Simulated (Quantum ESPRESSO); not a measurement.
# Mn₃ZnC: moments and energy under compression and expansion

Mn₃ZnC (space group Pm3̄m, No. 221), a = 3.876 Å. Three magnetic states were followed over a range of volumes, computed with LDA in Quantum ESPRESSO (a plane-wave cutoff of 544 eV and 8 × 8 × 8 k-points); the cell was scaled and nothing relaxed.

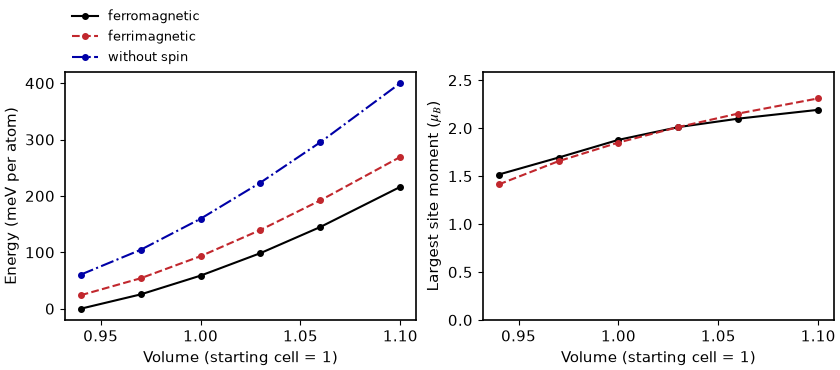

In the ferrimagnetic state 5.3 of 8 magnetic neighbours at 2.74 Å are antiparallel. Of the states tried, the ferromagnetic one is lowest at every volume. In the ferromagnetic state the largest moment grows from 1.52 to 2.19 μB as the cell expands from 0.94 to 1.10. This is the order of the calculation; it isn't set against experiment here. The cell is a computed one from the Materials Project, not a measured one.

Measured cost of this study's runs, whether or not they are used above (Quantum ESPRESSO's pw.x, SCF, Mn3ZnC, 5 atoms, k-mesh 8×8×8, cutoff 544.2 eV), all on 2 MPI ranks of Arm Neoverse V1, shared host:

| level | runs | wall time |
| --- | --- | --- |
| LDA, spin-polarised | 12 | 73 s to 3.5 min each |
| LDA | 6 | 33 to 36 s each |

[This study's Quantum ESPRESSO runs used version 7.5.]
